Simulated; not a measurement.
# CH6BNSi: a spread of methods and bases, part 2 of 2

Gaussian basis; the settings change from run to run. The steps go on from the part before.

## Step 9: rPW86-PBE/def2-TZVPD

This run has charge +1, multiplicity 2, restricted open-shell orbitals, D3(BJ) dispersion, high accuracy.

File in.yaml:

```yaml
crystal:
  periodic: [false, false, false]
  atoms:
    - {symbol: C, position_ang: [-1.190182, 0.684239, -1.058673]}
    - {symbol: B, position_ang: [-0.118927, 0.085433, -0.108763]}
    - {symbol: N, position_ang: [0.362532, -1.154865, 0.263945]}
    - {symbol: Si, position_ang: [1.313813, -0.011246, 1.195391]}
    - {symbol: H, position_ang: [-1.890824, 1.309515, -0.497754]}
    - {symbol: H, position_ang: [-0.717653, 1.343525, -1.792958]}
    - {symbol: H, position_ang: [-1.760208, -0.078534, -1.596277]}
    - {symbol: H, position_ang: [0.178337, -2.122295, 0.043322]}
    - {symbol: H, position_ang: [1.137403, -0.102076, 2.669606]}
    - {symbol: H, position_ang: [2.768610, -0.004996, 0.885163]}
basis:
  gaussian: {orbitals: def2-TZVPD}
total_charge: 1
magnetization: {spin_polarized: false, initial_magnetization: 1}
hamiltonian: {xc: {name: rPW86-PBE}, dispersion: d3bj}
accuracy: high
output: {forces: true}
```

The run is started by

```console
$ dft run in.yaml --threads 2 --pin off --events-out ev --progress --plain --max-ram 4352MiB
```

The program printed (excerpt; [...] marks lines left out):

```text
Functional definition: rPW86-PBE
  name "rPW86-PBE"
  cite "Murray, Lee & Langreth, J. Chem. Theory Comput. 5, 2754 (2009) doi:10.1021/ct900365q"
  cite "Perdew, Burke & Ernzerhof, Phys. Rev. Lett. 77, 3865 (1996) doi:10.1103/PhysRevLett.77.3865"
  parent pbe
[...]
3455 factors; integrals over basis functions are off by at most 3.7e-9 eV
[...]
mean field -11187.39444416 eV, -411.1291627347 hartree, gradient 1.2e-8 eV, S^2 0.750000; 3 other end points of the search recorded, 0 dependent functions left out
[...]
reference -11187.39446091 eV, -411.1291633502 hartree; 19, 18 occupied and 189, 190 virtual orbitals, 3455 factors
Total energy: -11187.57529838 eV, -411.1358090047 hartree
Atom 0 at    -1.190182     0.684239    -1.058673 Å, force     0.647093     1.255190     0.638845 eV/Å
Atom 1 at    -0.118927     0.085433    -0.108763 Å, force    -2.897628    -2.599712    -2.787727 eV/Å
Atom 2 at     0.362532    -1.154865     0.263945 Å, force     0.087941     2.925488     0.239101 eV/Å
Atom 3 at     1.313813    -0.011246     1.195391 Å, force     2.777013    -1.812385     2.441082 eV/Å
Atom 4 at    -1.890824     1.309515    -0.497754 Å, force    -0.163750     0.108639     0.004973 eV/Å
Atom 5 at    -0.717653     1.343525    -1.792958 Å, force    -0.006073     0.114108    -0.150283 eV/Å
Atom 6 at    -1.760208    -0.078534    -1.596277 Å, force     0.141409    -0.487538     0.122303 eV/Å
Atom 7 at     0.178337    -2.122295     0.043322 Å, force    -0.002001    -0.467499    -0.026268 eV/Å
Atom 8 at     1.137403    -0.102076     2.669606 Å, force    -0.414166     0.474646    -0.107014 eV/Å
Atom 9 at     2.768610    -0.004996     0.885163 Å, force    -0.169838     0.489063    -0.375011 eV/Å
Dipole moment:     0.039097    -0.054554     0.032196 e Å
```

Wall time 57 s (2 threads of Arm Neoverse V2, shared host); peak memory 1.6 GiB.

Largest force 4.788 eV/Å.

## Step 10: wPBEh/def2-TZVPD

Options: high accuracy.

Changes to in.yaml since step 9:

```diff
@@ -15,5 +15,3 @@
   gaussian: {orbitals: def2-TZVPD}
-total_charge: 1
-magnetization: {spin_polarized: false, initial_magnetization: 1}
-hamiltonian: {xc: {name: rPW86-PBE}, dispersion: d3bj}
+hamiltonian: {xc: {name: wPBEh}}
 accuracy: high
```

Same command.

The program printed (excerpt; [...] marks lines left out):

```text
Functional definition: wPBEh
  name "wPBEh"
  cite "Heyd, Scuseria & Ernzerhof, J. Chem. Phys. 118, 8207 (2003) doi:10.1063/1.1564060"
  cite "Krukau, Vydrov, Izmaylov & Scuseria, J. Chem. Phys. 125, 224106 (2006) doi:10.1063/1.2404663"
  cite "Heyd & Scuseria, J. Chem. Phys. 120, 7274 (2004) doi:10.1063/1.1668634"
  cite "Ernzerhof & Perdew, J. Chem. Phys. 109, 3313 (1998) doi:10.1063/1.476928"
  cite "Perdew, Burke & Ernzerhof, Phys. Rev. Lett. 77, 3865 (1996) doi:10.1103/PhysRevLett.77.3865"
  parent pbe
[...]
3455 factors; integrals over basis functions are off by at most 3.7e-9 eV
164 factors; integrals over basis functions are off by at most 1.1e-9 eV
[...]
mean field -11173.86757766 eV, -410.6320595594 hartree, gradient 2.6e-8 eV, S^2 0.000000; 0 other end points of the search recorded, 0 dependent functions left out
[...]
Atom 0 at    -1.190182     0.684239    -1.058673 Å, force    -0.000738     0.009327    -0.001247 eV/Å
Atom 1 at    -0.118927     0.085433    -0.108763 Å, force    -0.015851     0.005465    -0.015408 eV/Å
Atom 2 at     0.362532    -1.154865     0.263945 Å, force     0.008127    -0.019378     0.007712 eV/Å
Atom 3 at     1.313813    -0.011246     1.195391 Å, force     0.026750     0.009862     0.024817 eV/Å
Atom 4 at    -1.890824     1.309515    -0.497754 Å, force    -0.000339    -0.002045    -0.006674 eV/Å
Atom 5 at    -0.717653     1.343525    -1.792958 Å, force    -0.007391    -0.001538     0.001185 eV/Å
Atom 6 at    -1.760208    -0.078534    -1.596277 Å, force     0.000950     0.004458     0.000637 eV/Å
Atom 7 at     0.178337    -2.122295     0.043322 Å, force    -0.005732    -0.006616    -0.005791 eV/Å
Atom 8 at     1.137403    -0.102076     2.669606 Å, force     0.000772     0.000790    -0.006556 eV/Å
Atom 9 at     2.768610    -0.004996     0.885163 Å, force    -0.006548    -0.000325     0.001326 eV/Å
Dipole moment:    -0.117688    -0.175351    -0.117980 e Å
```

Run time: 22 s. Hardware: 2 threads of Arm Neoverse V2, shared host; peak memory 1.2 GiB.

Largest force 0.038 eV/Å, dipole 1.16 D.

## Step 11: The runs in one table

```tsv
level	charge	multiplicity	geometry	functions	energy (eV)	time
HSE06/STO-3G	0	1	relaxed	30	-11039.347	0.6 s
wB97X-V/def2-SVPD	1	2	shaken, point charge	132	-11158.364	16 s
PBEsol/pcseg-2	0	1	relaxed	208	-11143.376	1.9 s
wB97/aug-cc-pVDZ	1	2	relaxed	150	-11169.254	15 s
PBEsol/pcseg-2	0	1	scaled, point charge	208	-11143.801	17 s
SVWN5/def2-SVP	0	1	shaken	90	-11110.350	0.6 s
wPBEh/def2-SVPD	0	3	relaxed	132	-11163.123	23 s
rPW86-PBE/def2-TZVPD	1	2	relaxed	208	-11187.575	57 s
wPBEh/def2-TZVPD	0	1	relaxed	208	-11173.868	22 s
```

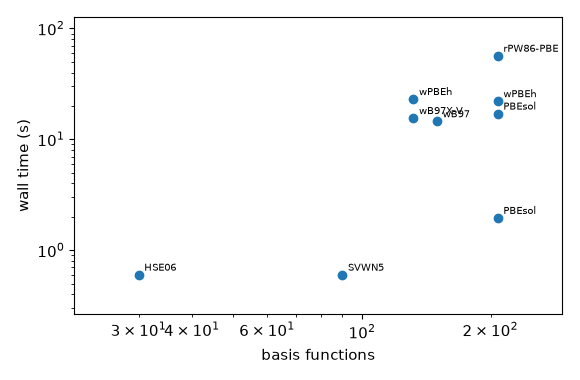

Wall time against the number of basis functions (shared host).

## Step 12: What came out

What follows sums up all 2 parts.

| quantity | value |
| --- | --- |
| runs | 9 |
| quickest | HSE06/STO-3G, 0.6 s |
| slowest | rPW86-PBE/def2-TZVPD, 57 s |
| spread of total energies, same state and geometry | 134.5 eV |
| dipole, same state and geometry | 0.71 to 1.26 D |

In words: Run time spans a factor of 94, from HSE06/STO-3G to rPW86-PBE/def2-TZVPD. The jobs differ in tasks and options as well as level. Total energies at one charge and spin differ by 135 eV between levels, so only differences within one level mean anything. At the PBE0-D4/def2-TZVP geometry and in the same state, runs without warnings or point charges leave forces up to 1.97 eV/Å (HSE06/STO-3G), against 6.3 eV/Å where the atoms were moved. At that geometry and state the dipole changes by 78 % between the lowest and highest value.
